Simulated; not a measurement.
**Single-point calculation of C$_{18}$H$_{18}$LaN$_{3}$O$_{6}$**

The run: single-point calculation of C$_{18}$H$_{18}$LaN$_{3}$O$_{6}$ (La(3-CNacac)3). Method and program: RKS PBE0-D4/def2-TZVP.

The geometry comes from this level: PBE-D4/def2-SVP.

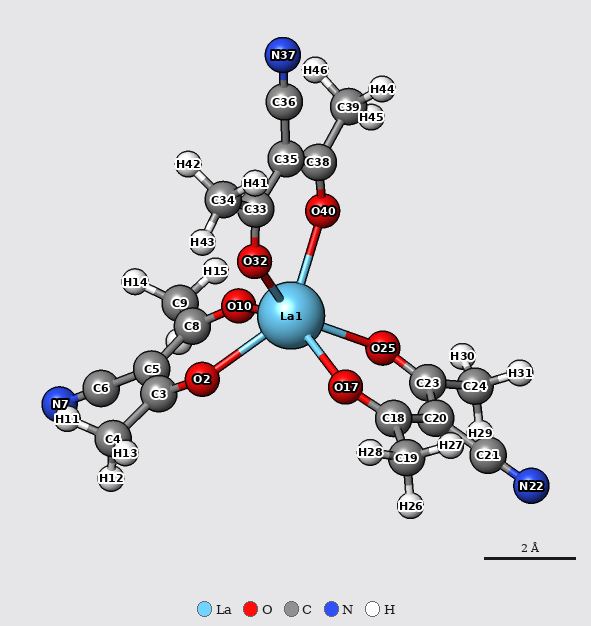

**Figure 1.** The structure (ball-and-stick view, seen at a tilt; atoms are numbered from 1 in the order of the input). Sticks mark near contacts. Bond lengths as drawn: C–C 1.43 to 1.51 Å, C–H 1.10 to 1.11 Å, C–N 1.18 Å, C–O 1.27 Å and La–O 2.43 Å.

Input
```yaml
crystal:
  periodic: [false, false, false]
  atoms:
    - {symbol: La, position_ang: [-0.002663, -0.000968, 0.004457]}
    - {symbol: O, position_ang: [0.470174, -0.492636, 2.331592]}
    - {symbol: C, position_ang: [1.408838, -0.388722, 3.184082]}
    - {symbol: C, position_ang: [1.149734, -0.884217, 4.585455]}
    - {symbol: C, position_ang: [2.694019, 0.176658, 2.872815]}
    - {symbol: C, position_ang: [3.670454, 0.241390, 3.911526]}
    - {symbol: N, position_ang: [4.477059, 0.297224, 4.766642]}
    - {symbol: C, position_ang: [3.050830, 0.680672, 1.573939]}
    - {symbol: C, position_ang: [4.432461, 1.250258, 1.366494]}
    - {symbol: O, position_ang: [2.255260, 0.670031, 0.581184]}
    - {symbol: H, position_ang: [1.880896, -1.671159, 4.862971]}
    - {symbol: H, position_ang: [1.287236, -0.065428, 5.321466]}
    - {symbol: H, position_ang: [0.122689, -1.284502, 4.655075]}
    - {symbol: H, position_ang: [5.207662, 0.492582, 1.602580]}
    - {symbol: H, position_ang: [4.542647, 1.588486, 0.320857]}
    - {symbol: H, position_ang: [4.612601, 2.098674, 2.058438]}
    - {symbol: O, position_ang: [-2.332341, 0.465400, 0.491592]}
    - {symbol: C, position_ang: [-3.187710, 1.401127, 0.385070]}
    - {symbol: C, position_ang: [-4.589932, 1.136967, 0.875337]}
    - {symbol: C, position_ang: [-2.878361, 2.688207, -0.177135]}
    - {symbol: C, position_ang: [-3.920038, 3.661256, -0.244911]}
    - {symbol: N, position_ang: [-4.777957, 4.464701, -0.303115]}
    - {symbol: C, position_ang: [-1.578308, 3.050301, -0.674101]}
    - {symbol: C, position_ang: [-1.372657, 4.433636, -1.240260]}
    - {symbol: O, position_ang: [-0.583125, 2.257766, -0.660698]}
    - {symbol: H, position_ang: [-4.870489, 1.863531, 1.665511]}
    - {symbol: H, position_ang: [-5.324204, 1.277721, 0.055556]}
    - {symbol: H, position_ang: [-4.658795, 0.107772, 1.270321]}
    - {symbol: H, position_ang: [-1.611200, 5.206478, -0.480904]}
    - {symbol: H, position_ang: [-0.326673, 4.546619, -1.576381]}
    - {symbol: H, position_ang: [-2.063605, 4.614806, -2.089249]}
    - {symbol: O, position_ang: [-0.486761, -2.329301, -0.471693]}
    - {symbol: C, position_ang: [-0.380062, -3.180467, -1.411262]}
    - {symbol: C, position_ang: [-0.869197, -4.584205, -1.153024]}
    - {symbol: C, position_ang: [0.184087, -2.865809, -2.696145]}
    - {symbol: C, position_ang: [0.252743, -3.903225, -3.673698]}
    - {symbol: N, position_ang: [0.311662, -4.757561, -4.480904]}
    - {symbol: C, position_ang: [0.682621, -1.564538, -3.051641]}
    - {symbol: C, position_ang: [1.249376, -1.352651, -4.433780]}
    - {symbol: O, position_ang: [0.667924, -0.572649, -2.255013]}
    - {symbol: H, position_ang: [-1.656592, -4.863756, -1.882920]}
    - {symbol: H, position_ang: [-0.047830, -5.316788, -1.293432]}
    - {symbol: H, position_ang: [-1.267091, -4.656914, -0.125252]}
    - {symbol: H, position_ang: [0.490853, -1.588894, -5.208128]}
    - {symbol: H, position_ang: [1.584581, -0.305876, -4.542318]}
    - {symbol: H, position_ang: [2.099204, -2.041997, -4.617018]}
basis:
  gaussian: {orbitals: def2-TZVP, fitting: {mean_field: def2-universal-jkfit}, initial_orbitals: start.molden}
hamiltonian: {xc: pbe0, dispersion: d4}
scf: {omitted_lower_state_checks: [starts]}
output: {orbitals: {seedname: orbitals}}
```

Run on 2 CPU threads and a GPU, shared host.

Command:
```bash
dft run in.yaml --threads 2 --pin off --events-out ev --progress --plain --max-ram 32768MiB --backend cuda --devices 0, --max-vram 18GiB
```

Output
```
Functional definition: PBE0
  name "PBE0"
  cite "Adamo & Barone, J. Chem. Phys. 110, 6158 (1999) doi:10.1063/1.478522"
  cite "Perdew, Burke & Ernzerhof, Phys. Rev. Lett. 77, 3865 (1996) doi:10.1103/PhysRevLett.77.3865"
  parent pbe
  parameter a = 0.25
  parameter kappa = 0.804
  parameter beta = 0.06672455060314922
  exchange = (1 - a)*pbe_x(kappa = kappa, mu = beta*pi^2/3) + a*exact_x
  correlation = pbe_c(beta = beta)
these checks for a lower state are left out or cut short: starts
2594 factors; integrals over basis functions are off by at most 8.7e-1 eV
mean field evaluation 1: about -36532.5281 eV, gradient 3.3e2 eV
mean field evaluation 2: about -36549.9629 eV, gradient 1.5e1 eV
mean field evaluation 4: about -36550.4506 eV, gradient 5.3e-1 eV
mean field evaluation 8: about -36550.4527 eV, gradient 1.4e-5 eV
mean field -36550.45270704 eV, -1343.2043621972 hartree, gradient 1.4e-5 eV, S^2 0.000000; 0 other end points of the search recorded, 0 dependent functions left out
reference -36550.45278447 eV, -1343.2043650426 hartree; 103, 103 occupied and 882, 882 virtual orbitals, 2594 factors
Total energy: -36551.84153080 eV, -1343.2554005290 hartree
Checks for a lower state left out: starts
```

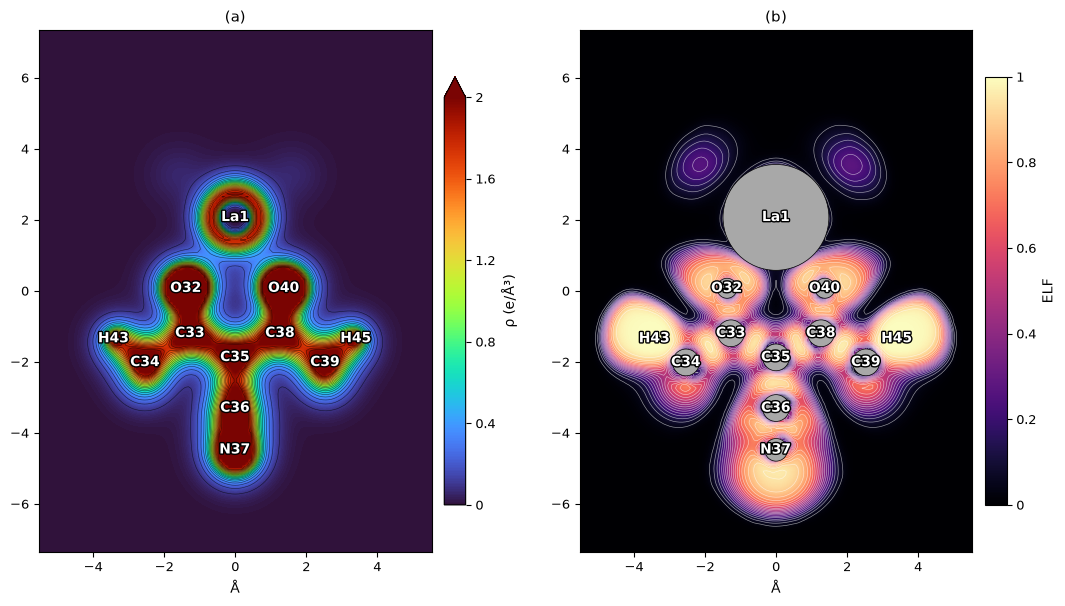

**Figure 2.** (a) electron density; (b) ELF on the plane of atoms C33, C34 and H43. Grey discs, where drawn, cover atomic cores. The section cuts through La, O, C, N and H sites. C–C (1.44 Å): ρ is about 2 e/Å³ halfway; the ELF peaks at about 0.95 between the atoms, which marks localised, shared-pair bonding.

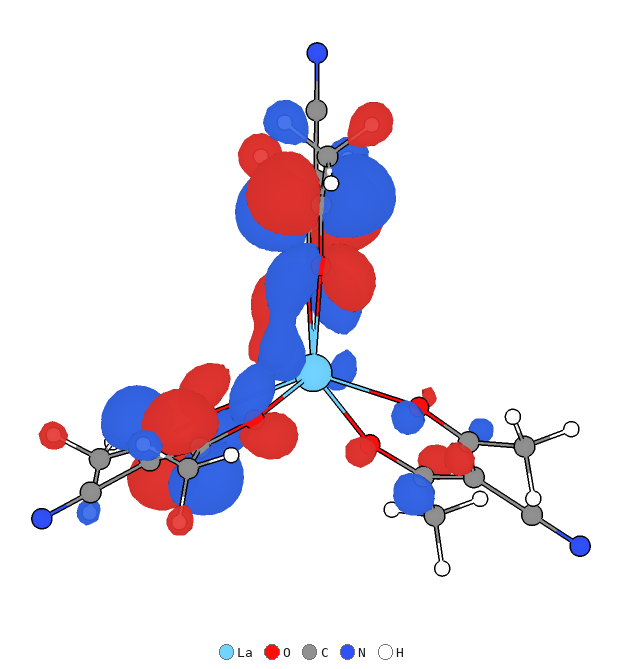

**Figure 3.** The LUMO at ±0.08 Å⁻³ᐟ² (blue and red are the two phases), seen at a tilt. It is spread over the whole molecule. Its energy is −2.19 eV.

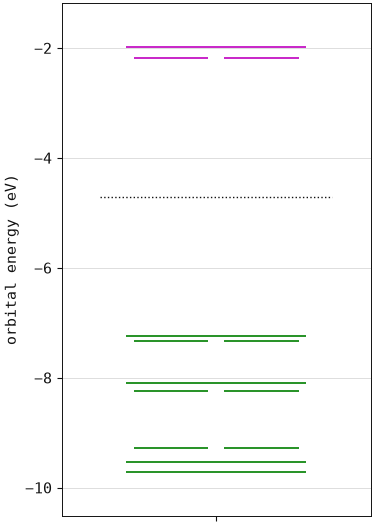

**Figure 4.** Orbital energies near the frontier; the dotted line parts filled from empty levels, and levels within 0.02 eV of each other stand side by side. Highest filled −7.24 eV, lowest empty −2.19 eV, 5.05 eV apart.

Results in brief

| quantity | value |
| --- | --- |
| outcome | converged |
| total energy | −36551.8415 eV |
| mean-field energy | −36550.4528 eV |
| dispersion energy | −1.3887 eV |
| SCF solution under orbital rotations | stable |
| HOMO | −7.24 eV |
| LUMO | −2.19 eV |
| wall time | 8.5 s (CPU time 8.3 s) |
| peak memory | 1.1 GiB |

Hardware: one NVIDIA H100 GPU, with 2 threads of AMD EPYC 7R13. The machine and GPU were shared, and the program was a development build.
